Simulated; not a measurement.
Geometry relaxation of CaMn$_{2}$As$_{2}$ (part 1 of 3)

CaMn$_{2}$As$_{2}$ (P-3m1, 5 atoms in the cell), computed with DFT r2SCAN, scalar-relativistic, plane waves, PAW, spin-polarised.

The structure derives from a Materials Project entry. It belongs to a series of runs on one base structure; here: structure listed in a database for this formula (P-3m1, No. 164). Figures and captions count atoms from 1; the log counts them from 0 in places.

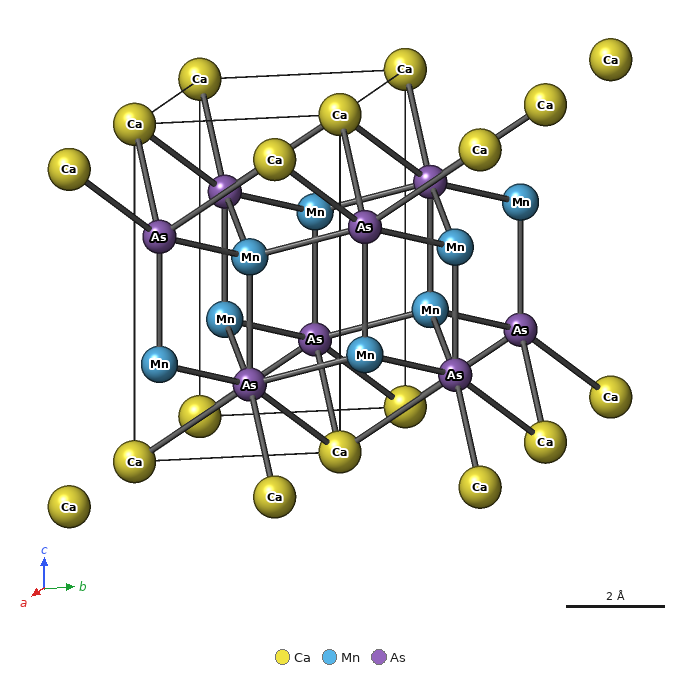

The starting structure (ball-and-stick view of the cell of the calculation, repeated 2 × 2 × 1, seen slightly off an axis). An atom can appear more than once, as a periodic image.

**Key numbers**

```json
{"quantity": "outcome", "value": "converged"}
{"quantity": "space group (tolerance 0.01 Å)", "value": "P-3m1 (164)"}
{"quantity": "electrons treated", "value": "70"}
{"quantity": "free energy", "value": "−19362.7735 eV"}
{"quantity": "Fermi energy", "value": "9.816 eV"}
{"quantity": "gap on the k-point mesh", "value": "none (metallic)"}
{"quantity": "net moment of the cell", "value": "9.82 μB"}
{"quantity": "integrated absolute moment", "value": "9.86 μB"}
{"quantity": "pressure", "value": "0.00 GPa"}
{"quantity": "final volume", "value": "112.28 Å³"}
{"quantity": "largest force (length of the vector) at the end", "value": "0.003 eV/Å"}
{"quantity": "final cell", "value": "a = 4.283 Å, b = 4.283 Å, c = 7.069 Å, α = 90.00°, β = 90.00°, γ = 120.00°"}
{"quantity": "hardware", "value": "1 thread of Arm Neoverse V1, 24 GiB of memory available, shared host"}
{"quantity": "wall time", "value": "12 min"}
{"quantity": "peak memory", "value": "1.3 GiB"}
```

**Remarks**

The electronic state found may not be the lowest one. Warnings of the run: another magnetic order may lie lower.

**The input**
```yaml
crystal:
  lattice:
    - [4.2859197699, 0.0, 0.0]
    - [-2.142959885, 3.7117153993, 0.0]
    - [0.0, 0.0, 7.0694796416]
  atoms:
    - { symbol: Ca, position: [0.0, 0.0, 0.0] }
    - { symbol: Mn, position: [0.3333333333, 0.6666666667, 0.6321623453], spin: 4.75 }
    - { symbol: Mn, position: [0.6666666667, 0.3333333333, 0.3678376547], spin: 4.75 }
    - { symbol: As, position: [0.6666666667, 0.3333333333, 0.7461252822] }
    - { symbol: As, position: [0.3333333333, 0.6666666667, 0.2538747178] }
basis:
  ecutwfc: 500
kpoints:
  mp_grid: { grid: [12, 12, 6] }
hamiltonian:
  xc: r2scan
scf:
  occupations: { method: gaussian, width: 0.1 }
output:
  forces: true
  stress: true
  eigenvalues: true
  populations: true
magnetization:
  spin_polarized: true
relax:
  adjacent_minimum: "off"
  f_tol: 0.01
  max_steps: 80
  cell: { stress_tol: 0.05 }
```

Launched with:
```bash
dft run input.yaml --threads 1 --pin off --max-ram 2560MiB --backend cpu --events-out ev --progress --plain --runs-dir out
```

**What the program printed**
```
Engine: dft, aarch64-unknown-linux-gnu
Pseudopotentials: kind: paw
Pseudopotential: Ca, paw, valence charge 10, recommended cutoff 500 eV (meta_gga), Ca.paw
Pseudopotential: Mn, paw, valence charge 15, recommended cutoff 500 eV (meta_gga), Mn.paw
Pseudopotential: As, paw, valence charge 15, recommended cutoff 500 eV (meta_gga), As.paw
Functional definition: r2SCAN
  parameter k0 = 0.174
  parameter k1 = 0.065
  parameter a1 = 4.9479
  exchange = r2scan_x(k0 = k0, k1 = k1, a1 = a1)
  correlation = r2scan_c
Crystal: 5 atoms, lattice volume = 112.462 Å³
Basis set: ecut = 500 eV, 2839 PW (Γ), exchange–correlation on 128×128×216 points (64 copies of the dense FFT grid, shifted against one another)
Bands: 48, of which v1, the nominal top of the filled ones, is band 35 counted from 1 (34 counted from 0)
Symmetry: 12 space group operations
Space group: P-3m1 (ITA 164), of the structure as read, at distance tolerance 4.8e-5 Å
Magnetic group: BNS 164.85 (UNI 1315), of the structure as read, at distance tolerance 4.8e-5 Å
k-points: 100 of 864
Non-local potential: Ca, projectors of the file, l = 0: 3, l = 1: 2, l = 2: 2
Non-local potential: Mn, projectors of the file, l = 0: 3, l = 1: 2, l = 2: 3, l = 3: 1
Non-local potential: As, projectors of the file, l = 0: 2, l = 1: 2, l = 2: 3, l = 3: 1
PAW form: soft (Blöchl's): semilocal exchange-correlation on the pseudo side does not see the compensation charge
PAW frozen core: Ca, regenerated for the run's functional (the file was generated under x = pbe(κ = 0.804, μ = 0.2195149727645171), c = pbe(β = 0.06672455060314922))
PAW frozen core: Mn, regenerated for the run's functional (the file was generated under x = pbe(κ = 0.804, μ = 0.2195149727645171), c = pbe(β = 0.06672455060314922))
PAW frozen core: As, regenerated for the run's functional (the file was generated under x = pbe(κ = 0.804, μ = 0.2195149727645171), c = pbe(β = 0.06672455060314922))
PAW one-centre angular grid: Ca, 302 points (default); XC on 160 Gauss nodes
PAW one-centre angular grid: Mn, 590 points (default); XC on 160 Gauss nodes
PAW one-centre angular grid: As, 590 points (default); XC on 160 Gauss nodes
Initial density: superposition of atomic densities (chi_scale 0.1, normalization cell, long waves kept (reshape's long-wave potential 0.08 eV rms))
Starting moments: Σ|m| = 9.5 μB on 2 of 5 sites
Initial wavefunctions: pseudopotential atomic-orbital guess
Functional: x = r2scan, c = r2scan; τ floored in thin density (d = 2e-4 eV/Å³)
SCF iter   1: F=—  HF=-19362.777941 eV  |F-HF|=—  |Δ(HF+E_count)|=         —  Δρ=3.22e-2 (↑3.22e-2 ↓2.08e-2)  dr2=4.80e0  dr2_τ=1.85e-2  dr2_m=8.09e-2  M=9.685 μB ∫|m|=9.730 μB  β_m=1.00  ethr=3.10e-3  ⟨swp⟩=10.0  Hψ=43924  notcnv=0
Mixer restart at iter 1: flushing history
preconditioner: auto → Kerker (q_TF=auto, 2.521 Å⁻¹)  [metal: Δε(μ)=0.009 eV  Ē_g=7.378 eV  σ=0.100 eV  W_gap=0.05  n_scr=34 (ndim 8)  ℏωp=17.9 eV  f_vac=0.001  D(μ)=1.16/eV (n_scr^D=2)]
spin=Collinear: Kerker preconditioning applied to the charge; magnetization (m = ρ↑ − ρ↓) channel mixes plain (no charge-response kernel on spin).
SCF iter   2: F=—  HF=-19362.762264 eV  |F-HF|=—  |Δ(HF+E_count)|=   1.57e-2  Δρ=1.81e-2 (↑1.61e-2 ↓1.81e-2)  dr2=2.57e0  dr2_τ=1.21e-2  dr2_m=4.17e-3  M=9.772 μB ∫|m|=9.819 μB  β_m=1.00  ethr=3.10e-3  ⟨swp⟩=2.1  Hψ=13203  notcnv=0  defer=593  κ⁻¹=1.0e0(r=1)
SCF iter   3: F=—  HF=-19362.780207 eV  |F-HF|=—  |Δ(HF+E_count)|=   1.79e-2  Δρ=6.79e-3 (↑6.74e-3 ↓6.79e-3)  dr2=6.21e-1  dr2_τ=1.22e-3  dr2_m=8.58e-4  M=9.863 μB ∫|m|=9.906 μB  β_m=1.00  ethr=3.10e-3  ⟨swp⟩=2.9  Hψ=14988  notcnv=0  defer=593  κ⁻¹=8.7e-2(r=2)
SCF iter   4: F=—  HF=-19362.759009 eV  |F-HF|=—  |Δ(HF+E_count)|=   2.12e-2  Δρ=4.95e-3 (↑4.32e-3 ↓4.95e-3)  dr2=1.81e-1  dr2_τ=1.36e-3  dr2_m=6.75e-4  M=9.866 μB ∫|m|=9.903 μB  β_m=1.00  ethr=8.87e-4  ⟨swp⟩=2.8  Hψ=12884  notcnv=0  defer=600  κ⁻¹=1.8e-2(r=3)
SCF iter   5: F=—  HF=-19362.768963 eV  |F-HF|=—  |Δ(HF+E_count)|=         —  Δρ=2.40e-3 (↑2.35e-3 ↓2.40e-3)  dr2=3.62e-2  dr2_τ=2.95e-4  dr2_m=2.26e-4  M=9.830 μB ∫|m|=9.860 μB  β_m=1.00  ethr=2.59e-4  ⟨swp⟩=2.1  Hψ=13350  notcnv=0  defer=600
Mixer restart at iter 5: flushing history
SCF iter   6: F=—  HF=-19362.768387 eV  |F-HF|=—  |Δ(HF+E_count)|=   5.76e-4  Δρ=1.91e-3 (↑1.91e-3 ↓1.86e-3)  dr2=2.56e-2  dr2_τ=1.40e-4  dr2_m=7.74e-5  M=9.831 μB ∫|m|=9.864 μB  β_m=1.00  ethr=5.17e-5  ⟨swp⟩=1.5  Hψ=10894  notcnv=0  defer=601  κ⁻¹=1.0e0(r=1)
SCF iter   7: F=—  HF=-19362.771704 eV  |F-HF|=—  |Δ(HF+E_count)|=   3.32e-3  Δρ=1.11e-3 (↑9.55e-4 ↓1.11e-3)  dr2=1.09e-2  dr2_τ=6.19e-5  dr2_m=3.94e-5  M=9.831 μB ∫|m|=9.866 μB  β_m=1.00  ethr=3.66e-5  ⟨swp⟩=2.5  Hψ=15839  notcnv=0  defer=603  κ⁻¹=3.7e-2(r=2)
SCF iter   8: F=—  HF=-19362.773461 eV  |F-HF|=—  |Δ(HF+E_count)|=   1.76e-3  Δρ=5.57e-4 (↑5.48e-4 ↓5.57e-4)  dr2=4.29e-3  dr2_τ=7.23e-6  dr2_m=6.65e-6  M=9.825 μB ∫|m|=9.861 μB  β_m=1.00  ethr=1.55e-5  ⟨swp⟩=2.0  Hψ=10739  notcnv=0  defer=603  κ⁻¹=1.0e-2(r=3)
SCF iter   9: F=—  HF=-19362.773554 eV  |F-HF|=—  |Δ(HF+E_count)|=   9.36e-5  Δρ=4.36e-4 (↑3.95e-4 ↓4.36e-4)  dr2=2.09e-3  dr2_τ=5.11e-6  dr2_m=2.59e-6  M=9.823 μB ∫|m|=9.859 μB  β_m=1.00  ethr=6.12e-6  ⟨swp⟩=1.2  Hψ=9697  notcnv=0  defer=603  κ⁻¹=7.5e-3(r=4)
SCF iter  10: F=—  HF=-19362.773367 eV  |F-HF|=—  |Δ(HF+E_count)|=   1.88e-4  Δρ=1.83e-4 (↑1.75e-4 ↓1.83e-4)  dr2=1.11e-4  dr2_τ=2.43e-6  dr2_m=3.32e-6  M=9.823 μB ∫|m|=9.858 μB  β_m=1.00  ethr=2.98e-6  ⟨swp⟩=2.0  Hψ=12834  notcnv=0  defer=603  κ⁻¹=1.3e-3(r=5)
SCF iter  11: F=—  HF=-19362.773391 eV  |F-HF|=—  |Δ(HF+E_count)|=   2.39e-5  Δρ=1.41e-4 (↑1.41e-4 ↓1.38e-4)  dr2=6.03e-5  dr2_τ=1.50e-6  dr2_m=1.06e-7  M=9.823 μB ∫|m|=9.859 μB  β_m=1.00  ethr=1.59e-7  ⟨swp⟩=2.2  Hψ=12731  notcnv=0  defer=603  κ⁻¹=3.9e-4(r=6)
SCF iter  12: F=—  HF=-19362.773414 eV  |F-HF|=—  |Δ(HF+E_count)|=   2.28e-5  Δρ=4.12e-5 (↑4.12e-5 ↓3.71e-5)  dr2=6.22e-6  dr2_τ=7.04e-8  dr2_m=4.35e-7  M=9.823 μB ∫|m|=9.860 μB  β_m=1.00  ethr=8.61e-8  ⟨swp⟩=2.0  Hψ=15007  notcnv=0  defer=603  κ⁻¹=7.6e-5(r=7)
SCF iter  13: F=—  HF=-19362.773413 eV  |F-HF|=—  |Δ(HF+E_count)|=   5.77e-7  Δρ=2.56e-5 (↑2.32e-5 ↓2.56e-5)  dr2=2.48e-6  dr2_τ=5.02e-8  dr2_m=3.19e-8  M=9.823 μB ∫|m|=9.859 μB  β_m=1.00  ethr=8.88e-9  ⟨swp⟩=2.5  Hψ=14565  notcnv=0  defer=603  κ⁻¹=2.4e-5(r=8)
SCF iter  14: F=—  HF=-19362.773413 eV  |F-HF|=—  |Δ(HF+E_count)|=   3.17e-7  Δρ=1.37e-5 (↑1.37e-5 ↓1.22e-5)  dr2=6.64e-7  dr2_τ=7.58e-9  dr2_m=2.62e-8  M=9.823 μB ∫|m|=9.859 μB  β_m=1.00  ethr=3.54e-9  ⟨swp⟩=2.0  Hψ=15647  notcnv=0  defer=603  κ⁻¹=7.3e-6(r=8)
SCF iter  15: F=—  HF=-19362.773413 eV  |F-HF|=—  |Δ(HF+E_count)|=   8.01e-7  Δρ=8.81e-6 (↑8.81e-6 ↓8.05e-6)  dr2=2.70e-7  dr2_τ=2.05e-9  dr2_m=3.68e-9  M=9.823 μB ∫|m|=9.859 μB  β_m=1.00  ethr=9.48e-10  ⟨swp⟩=2.0  Hψ=16636  notcnv=0  defer=603  κ⁻¹=5.8e-6(r=8)
SCF iter  16: F=—  HF=-19362.773413 eV  |F-HF|=—  |Δ(HF+E_count)|=   1.38e-7  Δρ=4.06e-6 (↑4.06e-6 ↓3.92e-6)  dr2=8.71e-8  dr2_τ=4.68e-10  dr2_m=1.83e-9  M=9.823 μB ∫|m|=9.859 μB  β_m=1.00  ethr=3.85e-10  ⟨swp⟩=2.0  Hψ=15003  notcnv=0  defer=603  κ⁻¹=3.7e-6(r=8)
SCF iter  17: F=-19362.773413 eV  HF=-19362.773413 eV  |F-HF|=6.26e-10  |Δ(HF+E_count)|=   1.29e-8  Δρ=3.85e-6 (↑3.22e-6 ↓3.85e-6)  dr2=3.39e-8  dr2_τ=5.69e-10  dr2_m=6.75e-10  M=9.823 μB ∫|m|=9.859 μB  ethr=1.24e-10  ⟨swp⟩=9.5  Hψ=41269  notcnv=0
SCF 1 converged in 17 iterations: F = -19362.773413 eV  dr2 = 3.39e-8
  greatest PAW one-centre occupation: 1.005 electrons in one spin orbital (limit 2), on the Mn atom at site 2 (counted from 0), in its partial waves of l = 1
relax step   1: F+E_penalty+E_count = -19362.77341333 eV  Δ(F+E_penalty+E_count) = +0.000e0 eV  max|allowed force component| = 1.532e-2 eV/Å  Δτ_max = 0.0000 Å  P = -0.102 GPa  Ω = 112.462 Å³  (17 SCF iters, dr2 threshold 1.00e-7 eV, accepted)
Crystal: 5 atoms, lattice volume = 112.282 Å³
Initial density: handed on by an earlier stage of this run
Starting moments: Σ|m| = 9.5 μB on 2 of 5 sites; this step starts from the density that it was given
Initial wavefunctions: those handed on with the density
iter 1 solved again at ethr=3.27e-8 eV; its pass at ethr=3.10e-3 eV (dr2=2.29e-5 eV) is discarded
SCF iter   1: F=—  HF=-19362.773302 eV  |F-HF|=—  |Δ(HF+E_count)|=         —  Δρ=1.99e-4 (↑1.99e-4 ↓1.56e-4)  dr2=2.48e-5  dr2_τ=6.98e-5  dr2_m=2.54e-5  M=9.818 μB ∫|m|=9.854 μB  β_m=1.00  ethr=3.27e-8  ⟨swp⟩=2.4  Hψ=38993  notcnv=0
preconditioner: auto → Kerker (q_TF=auto, 1.968 Å⁻¹)  [metal: Δε(μ)=0.009 eV  Ē_g=7.939 eV  σ=0.100 eV  W_gap=0.05  n_scr=22 (ndim 8)  ℏωp=17.9 eV  f_vac=0.020  D(μ)=1.55/eV (n_scr^D=2)]
spin=Collinear: Kerker preconditioning applied to the charge; magnetization (m = ρ↑ − ρ↓) channel mixes plain (no charge-response kernel on spin).
SCF iter   2: F=—  HF=-19362.773540 eV  |F-HF|=—  |Δ(HF+E_count)|=   2.38e-4  Δρ=6.76e-5 (↑6.76e-5 ↓6.61e-5)  dr2=8.35e-6  dr2_τ=8.40e-8  dr2_m=1.33e-6  M=9.817 μB ∫|m|=9.855 μB  β_m=1.00  ethr=3.27e-8  ⟨swp⟩=2.0  Hψ=16643  notcnv=0  κ⁻¹=1.0e0(r=1)
SCF iter   3: F=—  HF=-19362.773546 eV  |F-HF|=—  |Δ(HF+E_count)|=   6.33e-6  Δρ=3.95e-5 (↑3.94e-5 ↓3.95e-5)  dr2=4.63e-6  dr2_τ=2.35e-8  dr2_m=2.74e-8  M=9.817 μB ∫|m|=9.854 μB  β_m=1.00  ethr=1.19e-8  ⟨swp⟩=1.0  Hψ=9600  notcnv=0  κ⁻¹=1.8e-2(r=2)
SCF iter   4: F=—  HF=-19362.773551 eV  |F-HF|=—  |Δ(HF+E_count)|=   4.98e-6  Δρ=2.36e-5 (↑2.02e-5 ↓2.36e-5)  dr2=2.21e-6  dr2_τ=7.51e-9  dr2_m=6.71e-8  M=9.817 μB ∫|m|=9.854 μB  β_m=1.00  ethr=6.61e-9  ⟨swp⟩=2.1  Hψ=13977  notcnv=0  κ⁻¹=3.1e-3(r=3)
SCF iter   5: F=—  HF=-19362.773554 eV  |F-HF|=—  |Δ(HF+E_count)|=   3.12e-6  Δρ=1.49e-5 (↑1.18e-5 ↓1.49e-5)  dr2=1.53e-6  dr2_τ=3.24e-9  dr2_m=1.58e-8  M=9.817 μB ∫|m|=9.854 μB  β_m=1.00  ethr=3.15e-9  ⟨swp⟩=1.5  Hψ=11156  notcnv=0  κ⁻¹=2.3e-4(r=4)
SCF iter   6: F=—  HF=-19362.773557 eV  |F-HF|=—  |Δ(HF+E_count)|=   2.35e-6  Δρ=6.73e-6 (↑6.12e-6 ↓6.73e-6)  dr2=2.27e-7  dr2_τ=2.87e-9  dr2_m=3.45e-9  M=9.816 μB ∫|m|=9.853 μB  β_m=1.00  ethr=2.18e-9  ⟨swp⟩=2.0  Hψ=14019  notcnv=0  κ⁻¹=2.7e-5(r=5)
SCF iter   7: F=—  HF=-19362.773556 eV  |F-HF|=—  |Δ(HF+E_count)|=   1.14e-7  Δρ=4.96e-6 (↑4.57e-6 ↓4.96e-6)  dr2=5.17e-8  dr2_τ=1.82e-9  dr2_m=5.92e-10  M=9.816 μB ∫|m|=9.853 μB  β_m=1.00  ethr=3.24e-10  ⟨swp⟩=2.0  Hψ=14204  notcnv=0  κ⁻¹=1.5e-5(r=6)
SCF iter   8: F=—  HF=-19362.773557 eV  |F-HF|=—  |Δ(HF+E_count)|=   1.08e-7  Δρ=1.33e-6 (↑1.33e-6 ↓1.08e-6)  dr2=4.77e-9  dr2_τ=4.76e-11  dr2_m=3.75e-10  M=9.816 μB ∫|m|=9.853 μB  β_m=1.00  ethr=7.39e-11  ⟨swp⟩=2.0  Hψ=16407  notcnv=0  κ⁻¹=9.9e-6(r=7)
SCF iter   9: F=-19362.773557 eV  HF=-19362.773557 eV  |F-HF|=5.24e-9  |Δ(HF+E_count)|=   1.82e-8  Δρ=1.74e-6 (↑1.04e-6 ↓1.74e-6)  dr2=9.59e-9  dr2_τ=6.06e-11  dr2_m=2.53e-10  M=9.816 μB ∫|m|=9.853 μB  ethr=6.82e-12  ⟨swp⟩=2.0  Hψ=27368  notcnv=0
SCF 2 converged in 9 iterations: F = -19362.773557 eV  dr2 = 9.59e-9
relax step   2: F+E_penalty+E_count = -19362.77355660 eV  Δ(F+E_penalty+E_count) = -1.433e-4 eV  max|allowed force component| = 3.376e-3 eV/Å  Δτ_max = 0.0019 Å  P = +0.004 GPa  Ω = 112.282 Å³  energy of the carried Pulay correction = +6.136e-5 eV  (9 SCF iters, dr2 threshold 2.99e-8 eV, accepted)
Initial wavefunctions: pseudopotential atomic-orbital guess (no wavefunctions were taken with the density)
iter 1 solved again at ethr=5.13e-7 eV; its pass at ethr=3.10e-3 eV (dr2=3.59e-4 eV) is discarded
```
